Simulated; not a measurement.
# Ionising plutonium step by step, Pu⁷²⁺ to Pu⁹³⁺

Aim: the successive ionisation energies of plutonium, each ion in the ground configuration that NIST lists, set against the tabulated values. Each value is a difference of total energies (Δ-SCF).

Program: a radial shooting solver on a logarithmic mesh, Libxc functionals. Level of theory: scalar-relativistic Kohn-Sham, exchange-only LDA, spin-polarised, spherical densities, point nucleus; open shells are filled with parallel spins first. These are calculated values, not measurements, unless marked.

## 1. What is computed

* element: plutonium (Z = 94)
* charges: 72 to 93
* first configuration: [Ar] 3d4
* last configuration: 1s1

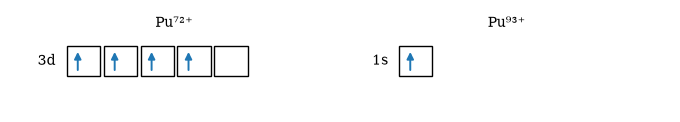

The shells outside the core, filled by Hund's rule for the drawing.

In the logs a row gives level, spin channel, occupation and eigenvalue; Etot, Ekin, Encl (electron-nucleus), Eh (Hartree) and Exc are energies, all in hartree; err is the last residual, it the number of iterations.

## 2. Pu⁷²⁺, [Ar] 3d4

The run's settings:

```text
Z 94
configuration [Ar] 3d4
relativity scalar-relativistic
functional lda,
spin polarised
nucleus point
c 137.035999084
```

What it wrote:

```text
1s      1   1.0000       -4705.54326280
2s      1   1.0000       -1053.20659630
2p      1   3.0000        -904.42706735
3s      1   1.0000        -400.97025429
3p      1   3.0000        -358.76813579
3d      1   4.0000        -328.31070307
1s      2   1.0000       -4705.51142523
2s      2   1.0000       -1052.22528766
2p      2   3.0000        -903.56430916
3s      2   1.0000        -399.73418375
3p      2   3.0000        -357.57437000
3d      2   0.0000        -326.84414356
Etot -23751.12946842898
Ekin 29180.186789254876
Encl -55306.61098620413
Eh 2633.8936347459676
Exc -258.5989062256965
err 2.958498180492956e-09
it 13
```

Highest occupied level: 3d up at -8933.8 eV.

Sizes of the orbitals, from the radial functions (bohr):

```tsv
level	occupation	energy (eV)	<r>	outermost maximum (interpolated)	90 % within	nodes
2p up	3	-24611	0.05167	0.0400	0.0845	0
2p down	3	-24587	0.05162	0.0400	0.0844	0
3s up	1	-10911.0	0.1373	0.129	0.201	2
3s down	1	-10877.3	0.1375	0.129	0.201	2
3p up	3	-9762.6	0.1400	0.131	0.208	1
3p down	3	-9730.1	0.1402	0.131	0.209	1
3d up	4	-8933.8	0.1255	0.106	0.192	0
3d down	0	-8893.9	0.1258	0.106	0.192	0
```

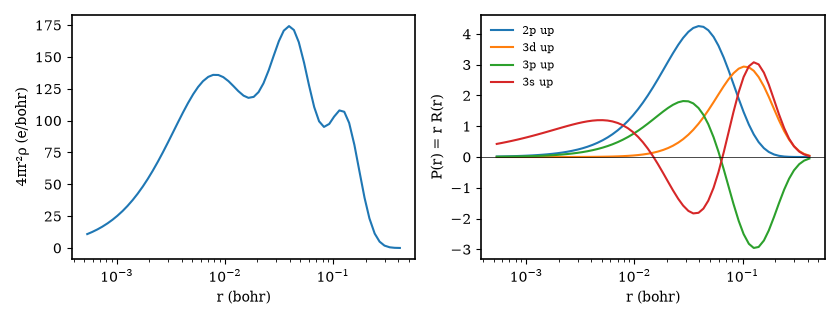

Radial density (left) and radial functions of outer levels (right).

## 3. Pu⁷³⁺, [Ar] 3d3

The run's settings:

```text
Z 94
configuration [Ar] 3d3 4s0 4p0
relativity scalar-relativistic
functional lda,
spin polarised
nucleus point
c 137.035999084
```

What it wrote:

```text
1s      1   1.0000       -4714.37583960
2s      1   1.0000       -1061.66398907
2p      1   3.0000        -912.93657931
3s      1   1.0000        -407.34681884
3p      1   3.0000        -365.07808977
3d      1   3.0000        -335.02584593
4s      1   0.0000        -210.70713529
4p      1   0.0000        -194.03910161
1s      2   1.0000       -4714.35150811
2s      2   1.0000       -1060.89718429
2p      2   3.0000        -912.26308340
3s      2   1.0000        -406.37633471
3p      2   3.0000        -364.14015960
3d      2   0.0000        -333.86999977
4s      2   0.0000        -210.33729989
4p      2   0.0000        -193.68933521
Etot -23419.655157231544
Ekin 28842.476788767275
Encl -54481.683102988565
Eh 2469.6927346269167
Exc -250.14157763717367
err 3.4859648080613136e-09
it 13
```

Removing an electron from Pu⁷²⁺ costs 9019.9 eV. Highest occupied level: 3d up at -9116.5 eV.

## 4. Pu⁷⁴⁺, [Ar] 3d2

The run's settings:

```text
Z 94
configuration [Ar] 3d2 4s0 4p0
relativity scalar-relativistic
functional lda,
spin polarised
nucleus point
c 137.035999084
```

What it wrote:

```text
1s      1   1.0000       -4723.29735345
2s      1   1.0000       -1070.18457318
2p      1   3.0000        -921.51304253
3s      1   1.0000        -413.74478801
3p      1   3.0000        -371.41254149
3d      1   2.0000        -341.76946745
4s      1   0.0000        -214.83456312
4p      1   0.0000        -198.07931122
1s      2   1.0000       -4723.28082190
2s      2   1.0000       -1069.65014217
2p      2   3.0000        -921.04415363
3s      2   1.0000        -413.06428684
3p      2   3.0000        -370.75439693
3d      2   0.0000        -340.95578753
4s      2   0.0000        -214.57544231
4p      2   0.0000        -197.83373315
Etot -23081.450475013644
Ekin 28497.764206289095
Encl -53648.451809482955
Eh 2311.1571924028012
Exc -241.92006422258774
err 2.319054770293817e-09
it 13
```

Removing an electron from Pu⁷³⁺ costs 9203.0 eV. The top filled level is 3d up, -9300.0 eV.

## 5. Pu⁷⁵⁺, [Ar] 3d1

The run's settings:

```text
Z 94
configuration [Ar] 3d1
relativity scalar-relativistic
functional lda,
spin polarised
nucleus point
c 137.035999084
```

What it wrote:

```text
1s      1   1.0000       -4732.30745110
2s      1   1.0000       -1078.76425551
2p      1   3.0000        -930.15294146
3s      1   1.0000        -420.15784178
3p      1   3.0000        -377.76536805
3d      1   1.0000        -348.53358692
1s      2   1.0000       -4732.29902515
2s      2   1.0000       -1078.48367003
2p      2   3.0000        -929.90706004
3s      2   1.0000        -419.79779487
3p      2   3.0000        -377.41689772
3d      2   0.0000        -348.10128543
Etot -22736.49074192972
Ekin 28146.01935085309
Encl -52806.94921748283
Eh 2158.410909969017
Exc -233.97178526900007
err 1.44061663009374e-09
it 13
```

Ionisation energy of Pu⁷⁴⁺: 9386.8 eV. Highest occupied level: 3d up at -9484.1 eV.

## 6. Pu⁷⁶⁺, [Ar]

The run's settings:

```text
Z 94
configuration [Ar]
relativity scalar-relativistic
functional lda,
spin polarised
nucleus point
c 137.035999084
```

What it wrote:

```text
1s      1   1.0000       -4741.40565507
2s      1   1.0000       -1087.39715615
2p      1   3.0000        -938.85122190
3s      1   1.0000        -426.57657154
3p      1   3.0000        -384.12743482
1s      2   1.0000       -4741.40565507
2s      2   1.0000       -1087.39715615
2p      2   3.0000        -938.85122190
3s      2   1.0000        -426.57657154
3p      2   3.0000        -384.12743482
Etot -22384.7611829567
Ekin 27787.222801455246
Encl -51957.218458723255
Eh 2011.5784786694655
Exc -226.34400435815238
err 8.446510442061392e-10
it 13
```

Ionisation energy of Pu⁷⁵⁺: 9571.0 eV. 3p is the highest filled level (-10452.6 eV).

## 7. Pu⁷⁷⁺, [Ne] 3s2 3p5

The run's settings:

```text
Z 94
configuration [Ne] 3s2 3p5 4s0 3d0
relativity scalar-relativistic
functional lda,
spin polarised
nucleus point
c 137.035999084
```

What it wrote:

```text
1s      1   1.0000       -4751.15962156
2s      1   1.0000       -1095.71697188
2p      1   3.0000        -947.29040408
3s      1   1.0000        -433.09166598
3p      1   3.0000        -390.59960940
4s      1   0.0000        -227.39882600
3d      1   0.0000        -362.04811353
1s      2   1.0000       -4750.95629478
2s      2   1.0000       -1095.55225491
2p      2   3.0000        -947.08506560
3s      2   1.0000        -432.63427166
3p      2   2.0000        -390.14428058
4s      2   0.0000        -227.20524958
3d      2   0.0000        -361.64459889
Etot -21997.907557830236
Ekin 27373.499303473407
Encl -51029.01897980814
Eh 1876.5679589222218
Exc -218.9558404177213
err 1.79948015574244e-09
it 13
```

Ionisation energy of Pu⁷⁶⁺: 10526.8 eV. 3p down is the highest filled level (-10616.4 eV).

## 8. Pu⁷⁸⁺, [Ne] 3s2 3p4

The run's settings:

```text
Z 94
configuration [Ne] 3s2 3p4
relativity scalar-relativistic
functional lda,
spin polarised
nucleus point
c 137.035999084
```

What it wrote:

```text
1s      1   1.0000       -4760.98929069
2s      1   1.0000       -1104.09079725
2p      1   3.0000        -955.78566090
3s      1   1.0000        -439.64150987
3p      1   3.0000        -397.10891296
1s      2   1.0000       -4760.57542532
2s      2   1.0000       -1103.74888221
2p      2   3.0000        -955.36106277
3s      2   1.0000        -438.62589859
3p      2   1.0000        -396.09875721
Etot -21605.05020240782
Ekin 26953.25026089851
Encl -50093.47456034835
Eh 1747.1820487946748
Exc -212.0079517526513
err 2.4001502306371894e-09
it 13
```

Removing an electron from Pu⁷⁷⁺ costs 10690.2 eV. The top filled level is 3p down, -10778.4 eV.

## 9. Pu⁷⁹⁺, [Ne] 3s2 3p3

The run's settings:

```text
Z 94
configuration [Ne] 3s2 3p3
relativity scalar-relativistic
functional lda,
spin polarised
nucleus point
c 137.035999084
```

What it wrote:

```text
1s      1   1.0000       -4770.89339610
2s      1   1.0000       -1112.51795663
2p      1   3.0000        -964.33628282
3s      1   1.0000        -446.22590296
3p      1   3.0000        -403.65516047
1s      2   1.0000       -4770.26139295
2s      2   1.0000       -1111.98110612
2p      2   3.0000        -963.67332142
3s      2   1.0000        -444.45901613
3p      2   0.0000        -401.89960250
Etot -21206.287895669047
Ekin 26526.594952153184
Encl -49150.74378382519
Eh 1623.5017782254076
Exc -205.64084222244387
err 2.036592963204004e-09
it 13
```

Ionisation energy of Pu⁷⁸⁺: 10850.9 eV. The top filled level is 3p up, -10984.0 eV.

## 10. Pu⁸⁰⁺, [Ne] 3s2 3p2

The run's settings:

```text
Z 94
configuration [Ne] 3s2 3p2
relativity scalar-relativistic
functional lda,
spin polarised
nucleus point
c 137.035999084
```

What it wrote:

```text
1s      1   1.0000       -4780.68407238
2s      1   1.0000       -1120.84282483
2p      1   3.0000        -972.74585736
3s      1   1.0000        -452.38881524
3p      1   2.0000        -409.78378981
1s      2   1.0000       -4780.25518445
2s      2   1.0000       -1120.47032455
2p      2   3.0000        -972.28787595
3s      2   1.0000        -451.07862851
3p      2   0.0000        -408.48295584
Etot -20799.80777379463
Ekin 26091.489220023126
Encl -48198.68083255511
Eh 1505.4367973148155
Exc -198.05295857746103
err 1.663739188509324e-09
it 13
```

Ionisation energy of Pu⁷⁹⁺: 11060.9 eV. Highest occupied level: 3p up at -11150.8 eV.

## 11. Pu⁸¹⁺, [Ne] 3s2 3p1

The run's settings:

```text
Z 94
configuration [Ne] 3s2 3p1
relativity scalar-relativistic
functional lda,
spin polarised
nucleus point
c 137.035999084
```

What it wrote:

```text
1s      1   1.0000       -4790.54320377
2s      1   1.0000       -1129.20882725
2p      1   3.0000        -981.19724616
3s      1   1.0000        -458.48509571
3p      1   1.0000        -415.84959066
1s      2   1.0000       -4790.32484692
2s      2   1.0000       -1129.01347058
2p      2   3.0000        -980.95848202
3s      2   1.0000        -457.73303667
3p      2   0.0000        -415.10354533
Etot -20387.21031459225
Ekin 25649.72391156359
Encl -47239.24591947926
Eh 1393.2217413105848
Exc -190.9100479871623
err 1.1346341736532953e-09
it 13
```

Removing an electron from Pu⁸⁰⁺ costs 11227.3 eV. Highest occupied level: 3p up at -11315.8 eV.

## 12. Pu⁸²⁺, [Ne] 3s2

The run's settings:

```text
Z 94
configuration [Ne] 3s2 3p0 4s0
relativity scalar-relativistic
functional lda,
spin polarised
nucleus point
c 137.035999084
```

What it wrote:

```text
1s      1   1.0000       -4800.46911366
2s      1   1.0000       -1137.60987772
2p      1   3.0000        -989.68443797
3s      1   1.0000        -464.42204964
3p      1   0.0000        -421.76119419
4s      1   0.0000        -248.27796940
1s      2   1.0000       -4800.46911366
2s      2   1.0000       -1137.60987772
2p      2   3.0000        -989.68443797
3s      2   1.0000        -464.42204964
3p      2   0.0000        -421.76119419
4s      2   0.0000        -248.27796940
Etot -19968.59480190083
Ekin 25201.418783131092
Encl -46272.59749577036
Eh 1286.9371829571335
Exc -184.35327221869224
err 4.1014892308420544e-10
it 13
```

Removing an electron from Pu⁸¹⁺ costs 11391.1 eV. Highest occupied level: 3s at -12637.6 eV.

## 13. Pu⁸³⁺, [Ne] 3s1

The run's settings:

```text
Z 94
configuration [Ne] 3s1
relativity scalar-relativistic
functional lda,
spin polarised
nucleus point
c 137.035999084
```

What it wrote:

```text
1s      1   1.0000       -4810.65596212
2s      1   1.0000       -1146.26400497
2p      1   3.0000        -998.39650502
3s      1   1.0000        -471.18285205
1s      2   1.0000       -4810.36599279
2s      2   1.0000       -1145.98905133
2p      2   3.0000        -998.13658963
3s      2   0.0000        -469.49762619
Etot -19501.6080204921
Ekin 24644.45215946082
Encl -45154.5762579929
Eh 1187.0682711211857
Exc -178.5521930812065
err 1.010239405690849e-09
it 13
```

Ionisation energy of Pu⁸²⁺: 12707.4 eV. 3s up is the highest filled level (-12821.5 eV).

## 14. Pu⁸⁴⁺, [Ne]

The run's settings:

```text
Z 94
configuration [Ne]
relativity scalar-relativistic
functional lda,
spin polarised
nucleus point
c 137.035999084
```

What it wrote:

```text
1s      1   1.0000       -4820.61909178
2s      1   1.0000       -1154.68900306
2p      1   3.0000       -1006.89570701
1s      2   1.0000       -4820.61909178
2s      2   1.0000       -1154.68900306
2p      2   3.0000       -1006.89570701
Etot -19027.819241514237
Ekin 24079.2713669574
Encl -44027.78586654031
Eh 1093.3955858563577
Exc -172.70032778768282
err 7.416311039141068e-11
it 13
```

Removing an electron from Pu⁸³⁺ costs 12892.4 eV. Highest occupied level: 2p at -27399 eV.

## 15. Pu⁸⁵⁺, [He] 2s2 2p5

The run's settings:

```text
Z 94
configuration [He] 2s2 2p5
relativity scalar-relativistic
functional lda,
spin polarised
nucleus point
c 137.035999084
```

What it wrote:

```text
1s      1   1.0000       -4844.42899150
2s      1   1.0000       -1171.64746818
2p      1   3.0000       -1024.54166476
1s      2   1.0000       -4843.58610795
2s      2   1.0000       -1170.42724308
2p      2   2.0000       -1023.17209009
Etot -18013.366404813158
Ekin 22972.546688357215
Encl -41744.67363567972
Eh 915.5808584045034
Exc -156.82031589515836
err 2.025094135960322e-10
it 13
```

E(Pu⁸⁵⁺) − E(Pu⁸⁴⁺) = 27605 eV. The top filled level is 2p down, -27842 eV.

## 16. Pu⁸⁶⁺, [He] 2s2 2p4

The run's settings:

```text
Z 94
configuration [He] 2s2 2p4 3s0 3p0
relativity scalar-relativistic
functional lda,
spin polarised
nucleus point
c 137.035999084
```

What it wrote:

```text
1s      1   1.0000       -4868.43629493
2s      1   1.0000       -1188.71506680
2p      1   3.0000       -1042.31805147
3s      1   0.0000        -494.21571270
3p      1   0.0000        -451.59465125
1s      2   1.0000       -4866.62696811
2s      2   1.0000       -1185.97843710
2p      2   1.0000       -1039.24907148
3s      2   0.0000        -493.37555964
3p      2   0.0000        -450.70824749
Etot -16982.68878055019
Ekin 21847.246637095654
Encl -39441.79306639238
Eh 754.1643574193611
Exc -142.3067086728242
err 2.036751185075362e-10
it 13
```

Ionisation energy of Pu⁸⁵⁺: 28046 eV. The top filled level is 2p down, -28279 eV.

## 17. Pu⁸⁷⁺, [He] 2s2 2p3

The run's settings:

```text
Z 94
configuration [He] 2s2 2p3
relativity scalar-relativistic
functional lda,
spin polarised
nucleus point
c 137.035999084
```

What it wrote:

```text
1s      1   1.0000       -4892.63604034
2s      1   1.0000       -1205.88985178
2p      1   3.0000       -1060.22273954
1s      2   1.0000       -4889.65661936
2s      2   1.0000       -1201.05678018
2p      2   0.0000       -1054.81735682
Etot -15936.116394131104
Ekin 20703.762145762135
Encl -37119.66959121985
Eh 609.4178003139825
Exc -129.6267489873738
err 1.1658225208781927e-08
it 12
```

E(Pu⁸⁷⁺) − E(Pu⁸⁶⁺) = 28479 eV. Highest occupied level: 2p up at -28850 eV.

## 18. Pu⁸⁸⁺, [He] 2s2 2p2

The run's settings:

```text
Z 94
configuration [He] 2s2 2p2 3s0 3p0
relativity scalar-relativistic
functional lda,
spin polarised
nucleus point
c 137.035999084
```

What it wrote:

```text
1s      1   1.0000       -4916.22943305
2s      1   1.0000       -1221.96452421
2p      1   2.0000       -1076.89355463
3s      1   0.0000        -512.04872949
3p      1   0.0000        -469.55552114
1s      2   1.0000       -4914.08811350
2s      2   1.0000       -1218.34832502
2p      2   0.0000       -1072.85137464
3s      2   0.0000        -510.92029574
3p      2   0.0000        -468.37008480
Etot -14868.016059459462
Ekin 19535.3944657015
Encl -34771.49772044734
Eh 481.35423413110874
Exc -113.26703884473342
err 1.854904322585047e-08
it 11
```

Ionisation energy of Pu⁸⁷⁺: 29064 eV. Highest occupied level: 2p up at -29304 eV.

## 19. Pu⁸⁹⁺, [He] 2s2 2p1

The run's settings:

```text
Z 94
configuration [He] 2s2 2p1 3s0 3p0
relativity scalar-relativistic
functional lda,
spin polarised
nucleus point
c 137.035999084
```

What it wrote:

```text
1s      1   1.0000       -4939.89377367
2s      1   1.0000       -1237.84987238
2p      1   1.0000       -1093.36075170
3s      1   0.0000        -520.78654608
3p      1   0.0000        -478.35849362
1s      2   1.0000       -4938.71786513
2s      2   1.0000       -1235.74931098
2p      2   0.0000       -1091.01644145
3s      2   0.0000        -520.12630453
3p      2   0.0000        -477.66648104
Etot -13783.294528669481
Ekin 18347.910621136463
Encl -32403.39743608013
Eh 370.48828924777354
Exc -98.29600297358735
err 1.2352475269667791e-08
it 11
```

Removing an electron from Pu⁸⁸⁺ costs 29517 eV. 2p up is the highest filled level (-29752 eV).

## 20. Pu⁹⁰⁺, [He] 2s2

The run's settings:

```text
Z 94
configuration [He] 2s2
relativity scalar-relativistic
functional lda,
spin polarised
nucleus point
c 137.035999084
```

What it wrote:

```text
1s      1   1.0000       -4963.54091148
2s      1   1.0000       -1253.25782079
1s      2   1.0000       -4963.54091148
2s      2   1.0000       -1253.25782079
Etot -12682.288046432468
Ekin 17141.709714991586
Encl -30015.896544789764
Eh 277.0864813494959
Exc -85.18769798378563
err 1.3044419472411658e-08
it 8
```

Removing an electron from Pu⁸⁹⁺ costs 29960 eV. Highest occupied level: 2s at -34103 eV.

## 21. Pu⁹¹⁺, [He] 2s1

The run's settings:

```text
Z 94
configuration [He] 2s1
relativity scalar-relativistic
functional lda,
spin polarised
nucleus point
c 137.035999084
```

What it wrote:

```text
1s      1   1.0000       -4987.69644032
2s      1   1.0000       -1270.33547611
1s      2   1.0000       -4986.09623947
2s      2   0.0000       -1264.37759347
Etot -11422.761282826785
Ekin 15540.58627376431
Encl -27092.32735991862
Eh 203.45978893035817
Exc -74.47998560283139
err 1.8146135191603567e-08
it 8
```

Removing an electron from Pu⁹⁰⁺ costs 34273 eV. 2s up is the highest filled level (-34568 eV).

## 22. Pu⁹²⁺, [He]

The run's settings:

```text
Z 94
configuration [He]
relativity scalar-relativistic
functional lda,
spin polarised
nucleus point
c 137.035999084
```

What it wrote:

```text
1s      1   1.0000       -5010.39498713
1s      2   1.0000       -5010.39498713
Etot -10145.951779724792
Ekin 13916.567539287445
Encl -24145.226360251432
Eh 146.38918775352508
Exc -63.68214651432851
err 2.2194282215916596e-11
it 13
```

Ionisation energy of Pu⁹¹⁺: 34744 eV. 1s is the highest filled level (-136340 eV).

## 23. Pu⁹³⁺, 1s1

The run's settings:

```text
Z 94
configuration 1s1
relativity scalar-relativistic
functional lda,
spin polarised
nucleus point
c 137.035999084
```

What it wrote:

```text
1s      1   1.0000       -5083.55574715
Etot -5109.682095670825
Ekin 7021.475636860552
Encl -12135.941617788714
Eh 36.79758024676022
Exc -32.013694989423286
err 7.062145689076728e-12
it 13
```

E(Pu⁹³⁺) − E(Pu⁹²⁺) = 137044 eV. 1s up is the highest filled level (-138331 eV).

## 24. What came out

```tsv
species	configuration	Δ-SCF (eV)	−ε(HOMO) (eV)	NIST (eV)	error (%)
Pu⁷²⁺	[Ar] 3d4	9019.9	8933.8	9130 (theory)	-1.2
Pu⁷³⁺	[Ar] 3d3	9203.0	9116.5	9310 (theory)	-1.1
Pu⁷⁴⁺	[Ar] 3d2	9386.8	9300.0	9520 (theory)	-1.4
Pu⁷⁵⁺	[Ar] 3d1	9571.0	9484.1	9700 (theory)	-1.3
Pu⁷⁶⁺	[Ar]	10526.8	10452.6	10230 (theory)	+2.9
Pu⁷⁷⁺	[Ne] 3s2 3p5	10690.2	10616.4	10390 (theory)	+2.9
Pu⁷⁸⁺	[Ne] 3s2 3p4	10850.9	10778.4	10570 (theory)	+2.7
Pu⁷⁹⁺	[Ne] 3s2 3p3	11060.9	10984.0	10730 (theory)	+3.1
Pu⁸⁰⁺	[Ne] 3s2 3p2	11227.3	11150.8	12060 (theory)	-6.9
Pu⁸¹⁺	[Ne] 3s2 3p1	11391.1	11315.8	12260 (theory)	-7.1
Pu⁸²⁺	[Ne] 3s2	12707.4	12637.6	12660 (theory)	+0.4
Pu⁸³⁺	[Ne] 3s1	12892.4	12821.5	12840 (theory)	+0.4
Pu⁸⁴⁺	[Ne]	27605	27399	26480 (theory)	+4.2
Pu⁸⁵⁺	[He] 2s2 2p5	28046	27842	26920 (theory)	+4.2
Pu⁸⁶⁺	[He] 2s2 2p4	28479	28279	27400 (theory)	+3.9
Pu⁸⁷⁺	[He] 2s2 2p3	29064	28850	27840 (theory)	+4.4
Pu⁸⁸⁺	[He] 2s2 2p2	29517	29304	32800 (theory)	-10.0
Pu⁸⁹⁺	[He] 2s2 2p1	29960	29752	33400 (theory)	-10.3
Pu⁹⁰⁺	[He] 2s2	34273	34103	34100 (theory)	+0.5
Pu⁹¹⁺	[He] 2s1	34744	34568	34626 (theory)	+0.3
Pu⁹²⁺	[He]	137044	136340	136305 (theory)	+0.5
Pu⁹³⁺	1s1	139042	138331	138640 (theory)	+0.3
```

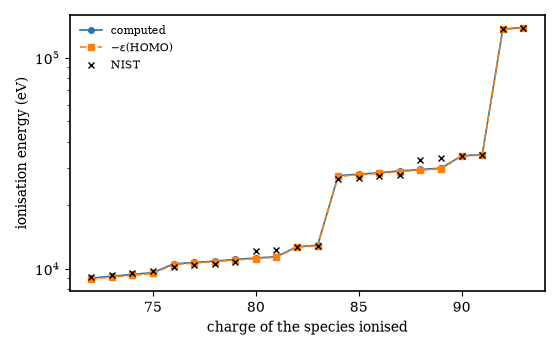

Ionisation energy against charge, on a logarithmic scale.

**Reading.** Reference values: NIST Atomic Spectra Database (exp. measured, semi-emp. semi-empirical, theory a theoretical value adopted there). Per unit of the charge left behind, the cost jumps most at Pu⁹²⁺ ([He]): from 34744 to 137044 eV. There the highest level belongs to another shell. Minus the highest eigenvalue gives 99 to 100 % of the Δ-SCF value along the ladder. Open shells are spherical and high-spin; term and fine-structure splittings are not resolved. Spin-orbit splitting is averaged out at the scalar-relativistic level. Nuclear size, the Breit interaction and QED, all absent here, shift the 1s and 2s values of heavy ions.

Cost: 22 timed runs behind this needed 0.02 to 0.16 s of wall time each (median 0.1 s), on one thread (processor not recorded).
